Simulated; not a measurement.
# C2H6F2OSi: one molecule under many settings

Aim: run C2H6F2OSi under a spread of inputs, and see what each costs and gives.

Computed with an electronic-structure code, Gaussian basis. Level: the settings change from run to run.

**1. The relaxed structure**

The geometry comes from an earlier relaxation with PBE0-D4 in a triple-zeta def2 set; it is a stationary point, not always the lowest conformer.

SMILES `C[SiH](F)OCF`, 12 atoms, charge 0, spin multiplicity 1.

Atoms are counted from 1 here; the program's logs count them from 0.

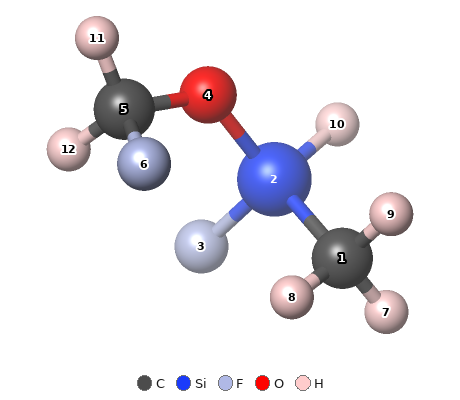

The geometry (carbon dark grey, silicon blue, fluorine light blue, oxygen red, hydrogen pink); atoms are numbered from 1 in the order of the file.

**2. wPBEh/def2-SVP**

Set apart from the defaults: coordinates scaled by 1.12, relativity set to none.

The input, in.yaml:

```yaml
crystal:
  periodic: [false, false, false]
  atoms:
    - {symbol: C, position_ang: [0.121370, -0.117793, 1.975952]}
    - {symbol: Si, position_ang: [1.134785, -0.298153, 0.186986]}
    - {symbol: F, position_ang: [1.083999, -2.015034, -0.326165]}
    - {symbol: O, position_ang: [0.401494, 0.711906, -1.170511]}
    - {symbol: C, position_ang: [-0.930690, 0.462346, -1.893719]}
    - {symbol: F, position_ang: [-2.114941, 0.606230, -0.912166]}
    - {symbol: H, position_ang: [0.661388, -0.785945, 2.847630]}
    - {symbol: H, position_ang: [-1.036528, -0.492605, 1.855012]}
    - {symbol: H, position_ang: [0.106838, 1.050625, 2.339557]}
    - {symbol: H, position_ang: [2.717870, 0.174889, 0.257554]}
    - {symbol: H, position_ang: [-1.068724, 1.312327, -2.762309]}
    - {symbol: H, position_ang: [-0.990621, -0.670726, -2.359739]}
basis:
  gaussian: {orbitals: def2-SVP}
hamiltonian: {xc: {name: wPBEh}, pseudopotentials: {relativity: none}}
```

Launch:

```console
$ dft run in.yaml --threads 4 --pin off --events-out ev --progress --plain --max-ram 10444MiB
```

Standard output:

```text
Functional definition: wPBEh
  name "wPBEh"
  cite "Heyd, Scuseria & Ernzerhof, J. Chem. Phys. 118, 8207 (2003) doi:10.1063/1.1564060"
  cite "Krukau, Vydrov, Izmaylov & Scuseria, J. Chem. Phys. 125, 224106 (2006) doi:10.1063/1.2404663"
  cite "Heyd & Scuseria, J. Chem. Phys. 120, 7274 (2004) doi:10.1063/1.1668634"
  cite "Ernzerhof & Perdew, J. Chem. Phys. 109, 3313 (1998) doi:10.1063/1.476928"
  cite "Perdew, Burke & Ernzerhof, Phys. Rev. Lett. 77, 3865 (1996) doi:10.1103/PhysRevLett.77.3865"
  parent pbe
  parameter a = 0.25
  parameter omega = 0.11/bohr
  exchange = wpbe_x - a*pbe_x_sr(omega) + a*exact_x_sr(omega)
  correlation = pbe_c
1299 factors; their error is unknown
111 factors; integrals over basis functions are off by at most 3.0e-7 eV
mean field evaluation 1: about -17501.0238 eV, gradient 5.9e1 eV
mean field evaluation 2: about -17490.3857 eV, gradient 9.4e1 eV
mean field evaluation 4: about -17507.8827 eV, gradient 4.7e0 eV
mean field evaluation 8: about -17507.9805 eV, gradient 2.4e-1 eV
mean field evaluation 16: about -17507.9807 eV, gradient 5.8e-5 eV
mean field -17507.98065096 eV, -643.4064215874 hartree, gradient 5.8e-5 eV, S^2 0.000000; 0 other end points of the search recorded, 0 dependent functions left out
reference -17507.98068857 eV, -643.4064229694 hartree; 29, 29 occupied and 89, 89 virtual orbitals, 1299 factors
Total energy: -17507.98068857 eV, -643.4064229694 hartree
```

It took 1 s on 4 threads of Arm Neoverse V2, shared host.

**3. revPBE/def2-TZVPP**

Options: D4 dispersion, high accuracy, the search for lower states set to off.

The input, in.yaml:

```yaml
crystal:
  periodic: [false, false, false]
  atoms:
    - {symbol: C, position_ang: [0.108366, -0.105173, 1.764243]}
    - {symbol: Si, position_ang: [1.013201, -0.266208, 0.166952]}
    - {symbol: F, position_ang: [0.967857, -1.799137, -0.291219]}
    - {symbol: O, position_ang: [0.358477, 0.635630, -1.045099]}
    - {symbol: C, position_ang: [-0.830973, 0.412809, -1.690821]}
    - {symbol: F, position_ang: [-1.888340, 0.541277, -0.814434]}
    - {symbol: H, position_ang: [0.590525, -0.701737, 2.542526]}
    - {symbol: H, position_ang: [-0.925471, -0.439826, 1.656260]}
    - {symbol: H, position_ang: [0.095391, 0.938058, 2.088891]}
    - {symbol: H, position_ang: [2.426670, 0.156151, 0.229959]}
    - {symbol: H, position_ang: [-0.954217, 1.171720, -2.466347]}
    - {symbol: H, position_ang: [-0.884483, -0.598862, -2.106910]}
basis:
  gaussian: {orbitals: def2-TZVPP}
hamiltonian: {xc: {name: revPBE}, dispersion: d4}
accuracy: high
scf: {lower_state_search: off}
```

Same command.

Standard output, cut to the lines that bear on the results:

```text
Functional definition: revPBE
  name "revPBE"
  cite "Zhang & Yang, Phys. Rev. Lett. 80, 890 (1998) doi:10.1103/PhysRevLett.80.890"
  cite "Perdew, Burke & Ernzerhof, Phys. Rev. Lett. 77, 3865 (1996) doi:10.1103/PhysRevLett.77.3865"
[...]
4996 factors; integrals over basis functions are off by at most 6.6e-8 eV
[...]
mean field -17532.95491244 eV, -644.3242087685 hartree, gradient 2.5e-8 eV, S^2 0.000000; 0 other end points of the search recorded, 0 dependent functions left out
reference -17532.95491773 eV, -644.3242089629 hartree; 29, 29 occupied and 252, 252 virtual orbitals, 4996 factors
Total energy: -17533.69937269 eV, -644.3515671779 hartree
Checks for a lower state left out: stability, starts, cluster_reference, orbital_swaps, neighbouring_geometries, increment
```

It took 12 s on 4 threads of Arm Neoverse V2, shared host; peak memory 1.7 GiB.

**4. PBE0-DH/def2-TZVP**

Options: unrestricted orbitals, coordinates scaled by 1.05, the search for lower states set to light.

The input, in.yaml:

```yaml
crystal:
  periodic: [false, false, false]
  atoms:
    - {symbol: C, position_ang: [0.113784, -0.110431, 1.852455]}
    - {symbol: Si, position_ang: [1.063861, -0.279518, 0.175300]}
    - {symbol: F, position_ang: [1.016249, -1.889094, -0.305780]}
    - {symbol: O, position_ang: [0.376401, 0.667412, -1.097354]}
    - {symbol: C, position_ang: [-0.872522, 0.433449, -1.775362]}
    - {symbol: F, position_ang: [-1.982757, 0.568341, -0.855156]}
    - {symbol: H, position_ang: [0.620051, -0.736823, 2.669653]}
    - {symbol: H, position_ang: [-0.971745, -0.461817, 1.739073]}
    - {symbol: H, position_ang: [0.100161, 0.984961, 2.193335]}
    - {symbol: H, position_ang: [2.548003, 0.163959, 0.241456]}
    - {symbol: H, position_ang: [-1.001928, 1.230306, -2.589665]}
    - {symbol: H, position_ang: [-0.928707, -0.628806, -2.212255]}
basis:
  gaussian: {orbitals: def2-TZVP}
magnetization: {spin_polarized: true, initial_magnetization: 0}
hamiltonian: {xc: {name: PBE0-DH}}
scf: {lower_state_search: light}
```

Launched as before.

Standard output, cut to the lines that bear on the results:

```text
Functional definition: PBE0-DH
  name "PBE0-DH"
  cite "Brémond & Adamo, J. Chem. Phys. 135, 024106 (2011) doi:10.1063/1.3604569"
  cite "Perdew, Burke & Ernzerhof, Phys. Rev. Lett. 77, 3865 (1996) doi:10.1103/PhysRevLett.77.3865"
[...]
1546 factors; integrals over basis functions are off by at most 1.1e-3 eV
[...]
mean field -17518.34453447 eV, -643.7872872813 hartree, gradient 7.2e-6 eV, S^2 0.000000; 0 other end points of the search recorded, 0 dependent functions left out
10 core orbitals not correlated: weight in the atoms' cores, before any rotation towards them, 1.000 or more for the frozen orbitals, at most 0.000 for the correlated occupied ones
reference -17518.34455472 eV, -643.7872880257 hartree; 19, 19 occupied and 199, 199 virtual orbitals, 1546 factors
second order -39.36612616 eV of doubles, -0.00000000 eV of singles
Total energy: -17523.26532049 eV, -643.9681228323 hartree
```

Run time: 6 s. Hardware: 4 threads of Arm Neoverse V2, shared host; peak memory 0.78 GiB.

⟨S²⟩ 0.000.

**5. SPW92/def2-mTZVP**

Options: charge -1, multiplicity 2, atoms shaken by 0.15 Å, a point charge of 0.50 e beside it.

The input, in.yaml:

```yaml
crystal:
  periodic: [false, false, false]
  atoms:
    - {symbol: C, position_ang: [-0.099828, -0.130122, 1.647921]}
    - {symbol: Si, position_ang: [0.879459, -0.424558, 0.317119]}
    - {symbol: F, position_ang: [1.229225, -1.733222, -0.578294]}
    - {symbol: O, position_ang: [0.301539, 0.611865, -1.103931]}
    - {symbol: C, position_ang: [-1.047459, 0.323105, -1.545702]}
    - {symbol: F, position_ang: [-1.736023, 0.655989, -0.749878]}
    - {symbol: H, position_ang: [0.389072, -0.901808, 2.430463]}
    - {symbol: H, position_ang: [-0.914503, -0.459524, 1.583812]}
    - {symbol: H, position_ang: [0.210798, 0.939704, 2.181337]}
    - {symbol: H, position_ang: [2.319559, 0.332820, 0.218673]}
    - {symbol: H, position_ang: [-0.851865, 1.284928, -2.446066]}
    - {symbol: H, position_ang: [-1.150953, -0.505761, -2.360294]}
basis:
  gaussian: {orbitals: def2-mTZVP, point_charges: [{charge: 0.50, position_ang: [7.016, 0.344, 0.062]}]}
total_charge: -1
magnetization: {spin_polarized: true, initial_magnetization: 1}
hamiltonian: {xc: {name: SPW92}}
```

Launched as before.

Standard output:

```text
Functional definition: SPW92
  name "SPW92"
  cite "Dirac, Proc. Camb. Phil. Soc. 26, 376 (1930) doi:10.1017/S0305004100016108"
  cite "Slater, Phys. Rev. 81, 385 (1951) doi:10.1103/PhysRev.81.385"
  cite "Perdew & Wang, Phys. Rev. B 45, 13244 (1992) doi:10.1103/PhysRevB.45.13244"
  exchange = slater_x
  correlation = pw_c
1284 factors; their error is unknown
mean field evaluation 1: about -17417.9073 eV, gradient 5.2e1 eV
mean field evaluation 2: about -17389.3804 eV, gradient 9.0e1 eV
mean field evaluation 4: about -17428.9784 eV, gradient 1.2e1 eV
mean field evaluation 8: about -17429.5565 eV, gradient 3.3e-1 eV
mean field evaluation 16: about -17429.5202 eV, gradient 1.8e-3 eV
mean field evaluation 32: about -17428.5734 eV, gradient 1.5e0 eV
mean field -17429.52016829 eV, -640.5230520316 hartree, gradient 3.5e-5 eV, S^2 0.750823; 3 other end points of the search recorded, 0 dependent functions left out
reference -17429.52021092 eV, -640.5230535983 hartree; 30, 29 occupied and 110, 111 virtual orbitals, 1284 factors
Total energy: -17429.52021092 eV, -640.5230535983 hartree
```

It took 1.6 s on 4 threads of Arm Neoverse V2, shared host; peak memory 0.25 GiB.

⟨S²⟩ 0.751.

**6. B97/cc-pVTZ**

This run has unrestricted orbitals, atoms shaken by 0.15 Å.

The input, in.yaml:

```yaml
crystal:
  periodic: [false, false, false]
  atoms:
    - {symbol: C, position_ang: [0.124802, 0.011293, 1.878580]}
    - {symbol: Si, position_ang: [0.681290, -0.413980, 0.323471]}
    - {symbol: F, position_ang: [1.069836, -1.792672, -0.094726]}
    - {symbol: O, position_ang: [-0.079771, 0.577482, -1.104734]}
    - {symbol: C, position_ang: [-0.973529, 0.410553, -1.582359]}
    - {symbol: F, position_ang: [-1.651088, 0.476549, -0.931770]}
    - {symbol: H, position_ang: [0.721396, -0.789015, 2.778681]}
    - {symbol: H, position_ang: [-0.940128, -0.466593, 1.490804]}
    - {symbol: H, position_ang: [0.087266, 1.096961, 2.160007]}
    - {symbol: H, position_ang: [2.151418, 0.229406, 0.443827]}
    - {symbol: H, position_ang: [-0.950997, 1.264303, -2.506601]}
    - {symbol: H, position_ang: [-0.832419, -0.878516, -2.169851]}
basis:
  gaussian: {orbitals: cc-pVTZ}
magnetization: {spin_polarized: true, initial_magnetization: 0}
hamiltonian: {xc: {name: B97}}
output: {forces: true}
```

The command is unchanged.

Standard output, cut to the lines that bear on the results:

```text
Functional definition: B97
  name "B97"
  cite "Becke, J. Chem. Phys. 107, 8554 (1997) doi:10.1063/1.475007"
[...]
      + integral(e_c_pw_opposite_spin*poly(b97_u_opposite, cos0, cos1, cos2))
1431 factors; their error is unknown
[...]
mean field -17513.10118327 eV, -643.5945976789 hartree, gradient 3.0e-5 eV, S^2 0.000000; 0 other end points of the search recorded, 0 dependent functions left out
[...]
reference -17513.10121022 eV, -643.5945986693 hartree; 29, 29 occupied and 239, 239 virtual orbitals, 1431 factors
Total energy: -17513.10121022 eV, -643.5945986693 hartree
Atom 0 at     0.124802     0.011293     1.878580 Å, force    -2.582888    -2.883709     3.981768 eV/Å
Atom 1 at     0.681290    -0.413980     0.323471 Å, force     5.061260     7.642389    -3.400527 eV/Å
Atom 2 at     1.069836    -1.792672    -0.094726 Å, force    -0.230853    -4.865475    -1.253943 eV/Å
Atom 3 at    -0.079771     0.577482    -1.104734 Å, force    46.983391     4.657525    18.213325 eV/Å
Atom 4 at    -0.973529     0.410553    -1.582359 Å, force    15.770170    -9.666745   -58.364598 eV/Å
Atom 5 at    -1.651088     0.476549    -0.931770 Å, force   -59.825556     2.904383    42.435122 eV/Å
Atom 6 at     0.721396    -0.789015     2.778681 Å, force    -2.189687     2.606106    -2.789281 eV/Å
Atom 7 at    -0.940128    -0.466593     1.490804 Å, force     0.997497     1.137366     2.494770 eV/Å
Atom 8 at     0.087266     1.096961     2.160007 Å, force    -0.200141    -1.279015    -0.276330 eV/Å
Atom 9 at     2.151418     0.229406     0.443827 Å, force    -1.268664    -0.389023    -0.894648 eV/Å
Atom 10 at    -0.950997     1.264303    -2.506601 Å, force    -1.187620    -1.414749     0.003548 eV/Å
Atom 11 at    -0.832419    -0.878516    -2.169851 Å, force    -1.326911     1.550947    -0.149204 eV/Å
Dipole moment:    -0.226816     0.054828     0.885003 e Å
```

Run time: 13 s. Hardware: 4 threads of Arm Neoverse V2, shared host; peak memory 1.1 GiB.

Largest force 73.405 eV/Å, dipole 4.40 D, ⟨S²⟩ 0.000.

[end of part 1 of 2]
